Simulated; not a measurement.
# Vibrational modes of La₂O₃

La₂O₃ in the trigonal space group P3̄m1, a = 3.883 Å and c = 5.951 Å. Drawn are three of the zone-centre modes. The arrows give direction and relative size of each atom's displacement. Modes computed with LDA by linear response (a plane-wave cutoff of 420 eV and 9 × 9 × 4 k-points), at the computed lattice constants.

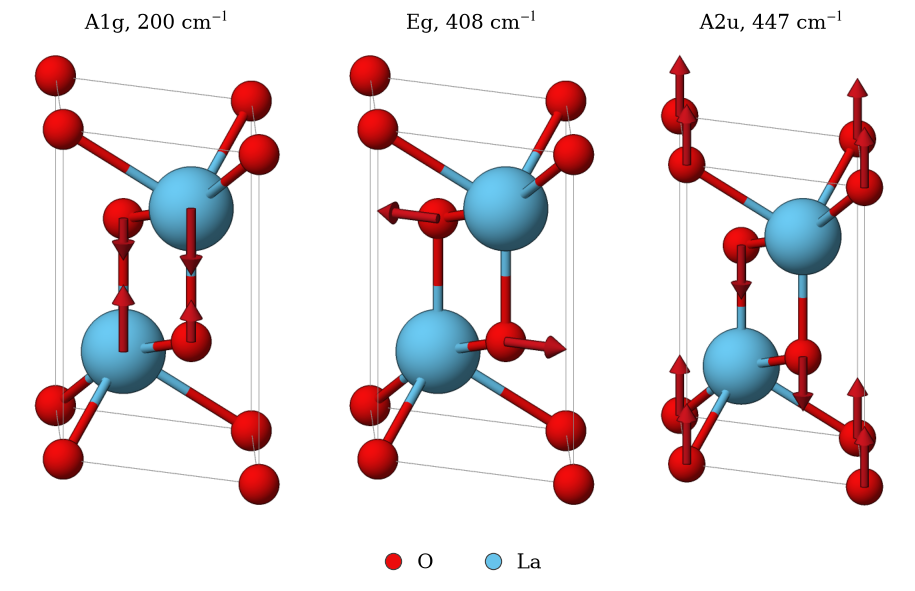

- The A1g mode at 200 cm⁻¹: La has 96 % of the kinetic energy. It absorbs no infrared light.
- The Eg mode at 408 cm⁻¹ is twofold, so the motion can also point elsewhere; in it O has 98 % of the kinetic energy. It absorbs no infrared light.
- The A2u mode at 447 cm⁻¹: O has 99 % of the kinetic energy.
- For polar vibrations these are the transverse frequencies; the longitudinal partner, which the crystal's own electric field lifts, lies higher.

Measured cost: 52 s on 8 threads of Arm Neoverse V2, shared host (DFPT phonons, LDA, La2O3, 5 atoms, k-mesh 9×9×4, cutoff 420 eV).
